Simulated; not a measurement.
# C₃H₂O₂: Born-Oppenheimer dynamics

Aim: follow C₃H₂O₂ for 30 steps with a Nosé-Hoover thermostat (1500 K) and see how far bonds stretch and how energy moves between motion and potential.

Method: r2SCAN/6-31G* with D3(BJ) dispersion; program: unnamed code, Gaussian basis.

## (1) The geometry

The geometry comes from an earlier relaxation with PBE0-D4 in a triple-zeta def2 set; it is a stationary point, not always the lowest conformer.

7 atoms, charge 0, spin multiplicity 1.

Atoms are counted from 1 here; the program's logs count them from 0.

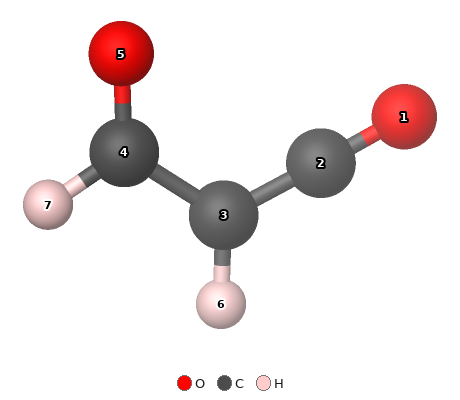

The geometry (oxygen red, carbon dark grey, hydrogen pink); atoms are numbered from 1 in the order of the file.

As a file:

```csv
atom,x (Å),y (Å),z (Å)
O1,-0.44770,-1.76768,1.64003
C2,-0.27392,-0.78421,1.08029
C3,-0.06912,0.34205,0.41361
C4,0.24922,0.28935,-1.00784
O5,0.34991,-0.71520,-1.66820
H6,-0.14575,1.27650,0.95258
H7,0.39866,1.29109,-1.45606
```

## (2) The run

in.yaml reads:

```yaml
crystal:
  periodic: [false, false, false]
  atoms:
    - {symbol: O, position_ang: [-0.447700, -1.767682, 1.640025]}
    - {symbol: C, position_ang: [-0.273921, -0.784213, 1.080291]}
    - {symbol: C, position_ang: [-0.069122, 0.342047, 0.413612]}
    - {symbol: C, position_ang: [0.249222, 0.289352, -1.007838]}
    - {symbol: O, position_ang: [0.349906, -0.715196, -1.668205]}
    - {symbol: H, position_ang: [-0.145749, 1.276500, 0.952582]}
    - {symbol: H, position_ang: [0.398665, 1.291093, -1.456065]}
basis:
  gaussian: {orbitals: "6-31G*"}
hamiltonian: {xc: {name: r2SCAN}, dispersion: d3bj}
md: {timestep: 2 fs, n_steps: 30, ensemble: nvt_nose_hoover, temperature: 1500, initial_velocities: maxwell_boltzmann, seed: 795}
```

Command:

```bash
$ dft run in.yaml --threads 2 --pin off --events-out ev --progress --plain --max-ram 4352MiB
```

Log:

```text
Warning: the engine holds no damping parameters fitted to this dispersion correction and functional, so the run takes those fitted to r2scan beside the three-body term, which d3bj leaves out (hamiltonian.dispersion, under Limitations)
Functional definition: r2SCAN
  name "r2SCAN"
  cite "Furness, Kaplan, Ning, Perdew & Sun, J. Phys. Chem. Lett. 11, 8208 (2020) doi:10.1021/acs.jpclett.0c02405"
  cite "Furness, Kaplan, Ning, Perdew & Sun, J. Phys. Chem. Lett. 11, 9248 (2020) doi:10.1021/acs.jpclett.0c03077"
  parent r2scan
  parameter k0 = 0.174
  parameter k1 = 0.065
  parameter a1 = 4.9479
  exchange = r2scan_x(k0 = k0, k1 = k1, a1 = a1)
  correlation = r2scan_c
843 factors; their error is unknown
mean field evaluation 1: about -7226.7906 eV, gradient 5.4e1 eV
mean field evaluation 2: about -7154.2629 eV, gradient 1.5e2 eV
mean field evaluation 4: about -7231.7174 eV, gradient 1.7e1 eV
mean field evaluation 8: about -7232.4122 eV, gradient 8.9e-1 eV
mean field evaluation 16: about -7232.3617 eV, gradient 2.2e-3 eV
mean field -7232.36173921 eV, -265.7843916452 hartree, gradient 2.3e-5 eV, S^2 0.000000; 0 other end points of the search recorded, 0 dependent functions left out
the calculation of the forces begins
reference -7232.36174382 eV, -265.7843918146 hartree; 18, 18 occupied and 61, 61 virtual orbitals, 843 factors
md step     0: t =     0.00 fs  T =  1500.0 K  F+E_penalty+E_count = -7232.39429288 eV  E_kin = 0.969450 eV  conserved = -7231.42484289 eV  (30 SCF iters)
these checks for a lower state are left out or cut short: starts, cluster_reference, orbital_swaps, neighbouring_geometries, increment
843 factors; their error is unknown
mean field -7232.04813967 eV, -265.7728670746 hartree, gradient 1.2e-5 eV, S^2 0.000000; 0 other end points of the search recorded, 0 dependent functions left out
the calculation of the forces begins
reference -7232.04814427 eV, -265.7728672435 hartree; 18, 18 occupied and 61, 61 virtual orbitals, 843 factors
md step     1: t =     2.00 fs  T =  1107.6 K  F+E_penalty+E_count = -7232.08063224 eV  E_kin = 0.715819 eV  conserved = -7231.36483194 eV  (33 SCF iters, 3 dispersion substeps)
these checks for a lower state are left out or cut short: starts, cluster_reference, orbital_swaps, neighbouring_geometries, increment
843 factors; their error is unknown
mean field evaluation 32: about -7231.7809 eV, gradient 1.9e-3 eV
mean field -7231.78090834 eV, -265.7630465042 hartree, gradient 1.2e-5 eV, S^2 0.000000; 0 other end points of the search recorded, 0 dependent functions left out
the calculation of the forces begins
reference -7231.78091294 eV, -265.7630466733 hartree; 18, 18 occupied and 61, 61 virtual orbitals, 843 factors
md step     2: t =     4.00 fs  T =   719.1 K  F+E_penalty+E_count = -7231.81335851 eV  E_kin = 0.464733 eV  conserved = -7231.34877378 eV  (32 SCF iters, 3 dispersion substeps)
[... from here on, the SCF cycles and remarks between the steps are left out ...]
md step     3: t =     6.00 fs  T =   770.2 K  F+E_penalty+E_count = -7231.87429844 eV  E_kin = 0.497791 eV  conserved = -7231.37695619 eV  (31 SCF iters, 3 dispersion substeps)
md step     4: t =     8.00 fs  T =   707.2 K  F+E_penalty+E_count = -7231.83892732 eV  E_kin = 0.457090 eV  conserved = -7231.38277213 eV  (32 SCF iters, 3 dispersion substeps)
md step     5: t =    10.00 fs  T =   697.2 K  F+E_penalty+E_count = -7231.80385112 eV  E_kin = 0.450580 eV  conserved = -7231.35485997 eV  (33 SCF iters, 3 dispersion substeps)
md step     6: t =    12.00 fs  T =   913.3 K  F+E_penalty+E_count = -7231.97257931 eV  E_kin = 0.590267 eV  conserved = -7231.38487396 eV  (33 SCF iters, 3 dispersion substeps)
md step     7: t =    14.00 fs  T =   817.4 K  F+E_penalty+E_count = -7231.88362632 eV  E_kin = 0.528294 eV  conserved = -7231.35912002 eV  (32 SCF iters, 3 dispersion substeps)
md step     8: t =    16.00 fs  T =   789.0 K  F+E_penalty+E_count = -7231.87272299 eV  E_kin = 0.509950 eV  conserved = -7231.36789025 eV  (33 SCF iters, 3 dispersion substeps)
md step     9: t =    18.00 fs  T =   711.6 K  F+E_penalty+E_count = -7231.83604014 eV  E_kin = 0.459925 eV  conserved = -7231.38266267 eV  (32 SCF iters, 3 dispersion substeps)
md step    10: t =    20.00 fs  T =   547.4 K  F+E_penalty+E_count = -7231.67221057 eV  E_kin = 0.353791 eV  conserved = -7231.32634089 eV  (32 SCF iters, 3 dispersion substeps)
md step    11: t =    22.00 fs  T =   809.8 K  F+E_penalty+E_count = -7231.91094688 eV  E_kin = 0.523367 eV  conserved = -7231.39721439 eV  (32 SCF iters, 3 dispersion substeps)
md step    12: t =    24.00 fs  T =   866.5 K  F+E_penalty+E_count = -7231.91186620 eV  E_kin = 0.560021 eV  conserved = -7231.36380240 eV  (32 SCF iters, 3 dispersion substeps)
md step    13: t =    26.00 fs  T =   886.6 K  F+E_penalty+E_count = -7231.93339492 eV  E_kin = 0.573024 eV  conserved = -7231.37496135 eV  (32 SCF iters, 3 dispersion substeps)
md step    14: t =    28.00 fs  T =   807.8 K  F+E_penalty+E_count = -7231.89277495 eV  E_kin = 0.522068 eV  conserved = -7231.38803413 eV  (33 SCF iters, 3 dispersion substeps)
md step    15: t =    30.00 fs  T =   389.9 K  F+E_penalty+E_count = -7231.58899581 eV  E_kin = 0.251985 eV  conserved = -7231.35642030 eV  (32 SCF iters, 3 dispersion substeps)
md step    16: t =    32.00 fs  T =   398.0 K  F+E_penalty+E_count = -7231.58423787 eV  E_kin = 0.257223 eV  conserved = -7231.34795756 eV  (31 SCF iters, 3 dispersion substeps)
md step    17: t =    34.00 fs  T =   898.0 K  F+E_penalty+E_count = -7231.94105245 eV  E_kin = 0.580378 eV  conserved = -7231.38440385 eV  (33 SCF iters, 3 dispersion substeps)
md step    18: t =    36.00 fs  T =  1090.5 K  F+E_penalty+E_count = -7232.05198772 eV  E_kin = 0.704787 eV  conserved = -7231.37542827 eV  (53 SCF iters, 3 dispersion substeps)
md step    19: t =    38.00 fs  T =  1037.6 K  F+E_penalty+E_count = -7232.00787790 eV  E_kin = 0.670633 eV  conserved = -7231.37047577 eV  (33 SCF iters, 3 dispersion substeps)
md step    20: t =    40.00 fs  T =   777.7 K  F+E_penalty+E_count = -7231.84519191 eV  E_kin = 0.502620 eV  conserved = -7231.38024597 eV  (34 SCF iters, 3 dispersion substeps)
md step    21: t =    42.00 fs  T =   341.4 K  F+E_penalty+E_count = -7231.49977431 eV  E_kin = 0.220620 eV  conserved = -7231.31971685 eV  (33 SCF iters, 3 dispersion substeps)
md step    22: t =    44.00 fs  T =   429.0 K  F+E_penalty+E_count = -7231.62952328 eV  E_kin = 0.277265 eV  conserved = -7231.39498521 eV  (32 SCF iters, 3 dispersion substeps)
md step    23: t =    46.00 fs  T =   428.6 K  F+E_penalty+E_count = -7231.59691712 eV  E_kin = 0.277018 eV  conserved = -7231.36520989 eV  (32 SCF iters, 3 dispersion substeps)
md step    24: t =    48.00 fs  T =   448.3 K  F+E_penalty+E_count = -7231.59135752 eV  E_kin = 0.289731 eV  conserved = -7231.34976130 eV  (32 SCF iters, 3 dispersion substeps)
md step    25: t =    50.00 fs  T =   798.1 K  F+E_penalty+E_count = -7231.84578797 eV  E_kin = 0.515832 eV  conserved = -7231.38236457 eV  (32 SCF iters, 3 dispersion substeps)
md step    26: t =    52.00 fs  T =   856.3 K  F+E_penalty+E_count = -7231.88770909 eV  E_kin = 0.553438 eV  conserved = -7231.39259246 eV  (33 SCF iters, 3 dispersion substeps)
md step    27: t =    54.00 fs  T =   723.8 K  F+E_penalty+E_count = -7231.75218752 eV  E_kin = 0.467787 eV  conserved = -7231.34858919 eV  (33 SCF iters, 3 dispersion substeps)
md step    28: t =    56.00 fs  T =   789.5 K  F+E_penalty+E_count = -7231.81482448 eV  E_kin = 0.510236 eV  conserved = -7231.37464073 eV  (31 SCF iters, 3 dispersion substeps)
md step    29: t =    58.00 fs  T =   700.5 K  F+E_penalty+E_count = -7231.72532354 eV  E_kin = 0.452713 eV  conserved = -7231.34866407 eV  (31 SCF iters, 3 dispersion substeps)
these checks for a lower state are left out or cut short: starts, cluster_reference, orbital_swaps, neighbouring_geometries, increment
843 factors; their error is unknown
mean field evaluation 256: about -7231.7872 eV, gradient 1.2e-5 eV
mean field -7231.78717092 eV, -265.7632766499 hartree, gradient 1.2e-5 eV, S^2 0.000000; 0 other end points of the search recorded, 0 dependent functions left out
the calculation of the forces begins
reference -7231.78717556 eV, -265.7632768203 hartree; 18, 18 occupied and 61, 61 virtual orbitals, 843 factors
843 factors; their error is unknown
mean field -7231.78717092 eV, -265.7632766499 hartree, gradient 1.0e-5 eV, S^2 0.000000; 1 other end points of the search recorded, 0 dependent functions left out
the calculation of the forces begins
reference -7231.78717556 eV, -265.7632768203 hartree; 18, 18 occupied and 61, 61 virtual orbitals, 843 factors
md step    30: t =    60.00 fs  T =   843.6 K  F+E_penalty+E_count = -7231.81978076 eV  E_kin = 0.545193 eV  conserved = -7231.35711897 eV  (51 SCF iters, 3 dispersion substeps)
Total energy: -7231.81978539 eV, -265.7644752096 hartree
Atom 0 at    -0.502910    -1.786867     1.570815 Å, force    -0.185754    -0.077958     0.622954 eV/Å
Atom 1 at    -0.262614    -0.718391     1.189976 Å, force     0.993083     0.588534    -2.009243 eV/Å
Atom 2 at     0.067162     0.378250     0.422462 Å, force    -1.356514    -1.991472     3.519410 eV/Å
Atom 3 at     0.114463     0.192566    -0.989027 Å, force     0.280374     5.320070    -1.324344 eV/Å
Atom 4 at     0.419397    -0.702049    -1.702571 Å, force     0.115450    -2.548978    -0.859219 eV/Å
Atom 5 at    -0.103418     1.289753     0.981248 Å, force     0.152736     0.557109    -0.677901 eV/Å
Atom 6 at    -0.023247     1.311273    -1.477330 Å, force     0.000626    -1.847304     0.728342 eV/Å
Dipole moment:    -0.180422     0.429728     0.511362 e Å
```

Run time: 58 s. Hardware: 2 threads of Arm Neoverse V1, shared host.

## (3) Frames and traces

One row in 2; energies are counted from the first frame:

```csv
time (fs),T (K),potential (meV),conserved (meV),C3–C4 (Å)
0.0,1500,0.0,0.00,1.458
4.0,719,580.9,76.07,1.422
8.0,707,555.4,42.07,1.441
12.0,913,421.7,39.97,1.499
16.0,789,521.6,56.95,1.561
20.0,547,722.1,98.50,1.579
24.0,867,482.4,61.04,1.492
28.0,808,501.5,36.81,1.370
32.0,398,810.1,76.88,1.352
36.0,1090,342.3,49.41,1.468
40.0,778,549.1,44.60,1.616
44.0,429,764.8,29.86,1.676
48.0,448,802.9,75.08,1.639
52.0,856,506.6,32.25,1.557
56.0,789,579.5,50.20,1.471
60.0,844,574.5,67.72,1.424
```

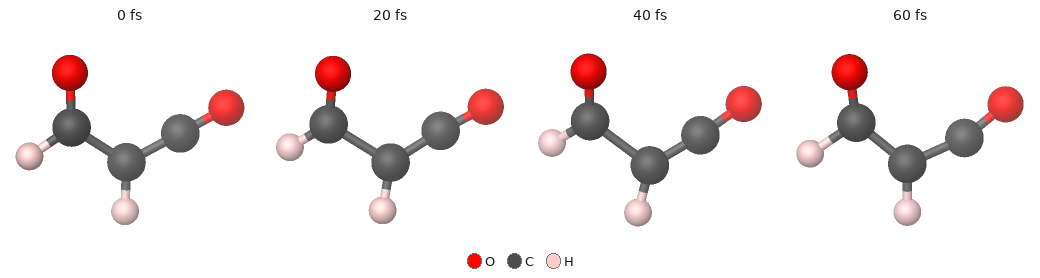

Four frames; sticks are those of the first frame.

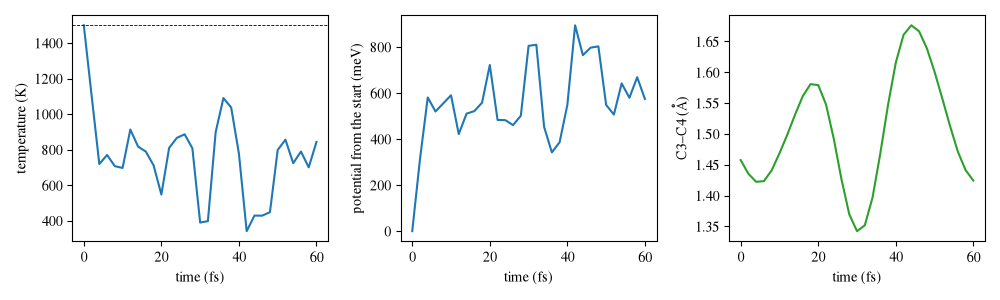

Temperature (the set value dashed), potential energy and the bond that swings most.

Positions (Å) and forces (eV/Å) at 60.0 fs:

```xyz
7

O    -0.503   -1.787    1.571   -0.186   -0.078    0.623
C    -0.263   -0.718    1.190    0.993    0.589   -2.009
C     0.067    0.378    0.422   -1.357   -1.991    3.519
C     0.114    0.193   -0.989    0.280    5.320   -1.324
O     0.419   -0.702   -1.703    0.115   -2.549   -0.859
H    -0.103    1.290    0.981    0.153    0.557   -0.678
H    -0.023    1.311   -1.477    0.001   -1.847    0.728
```

## (4) What came out

| quantity | value |
| --- | --- |
| length | 30 steps of 2.0 fs |
| temperature, first and last frame | 1500, 844 K |
| temperature, second half | mean 684 K, from 341 to 1090 K |
| swing of the potential | 895 meV |
| largest change of the conserved energy | 105.13 meV |
| range of C3–C4 | 1.342 to 1.676 Å |

What this shows: From 1500 K at the start the temperature swings between 341 and 1500 K: with 7 atoms it has no steady value yet; starting near a minimum, about half of the kinetic energy flows into the potential. The conserved energy moves by 105.13 meV, 11.8 % of the potential's swing: the step is long for the fastest motion. C3–C4 swings most, by 0.33 Å; no bond breaks. A run of 60 fs gives no averages.
